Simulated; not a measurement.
# Which axis? Three views of LaSbTe

LaSbTe (space group P4/nmm, No. 129), a = 4.370 Å and c = 9.433 Å. This is the relaxed structure, by PBEsol.

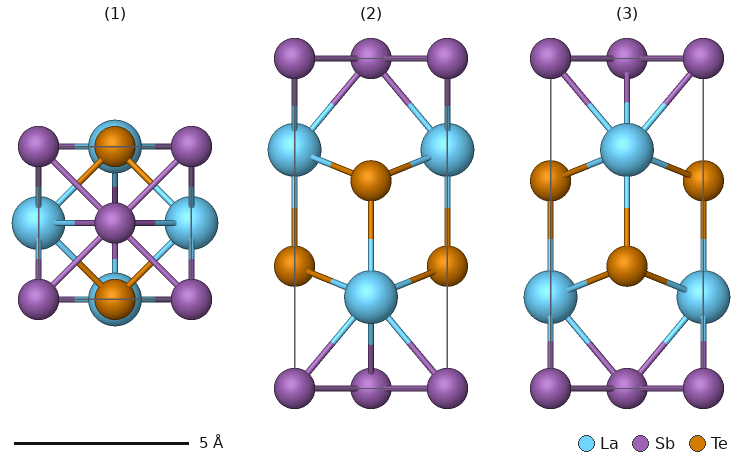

**Which panel looks down c?** Panel (1). Down c the outline of a tetragonal cell is a square, 4.37 Å on a side. The other two show rectangles of 4.37 by 9.43 Å.

Atoms that lie behind one another merge in such a view: the 18 balls drawn show at 12 places down a, 12 places down b and 9 places down c.

The run says nothing on whether this crystal structure is the stable one.

Cost of the run (cell relaxation, PBEsol, LaSbTe, 6 atoms, k-mesh 10×10×6, cutoff 420 eV): 42 s of wall time on 8 threads of Arm Neoverse V2, shared host.
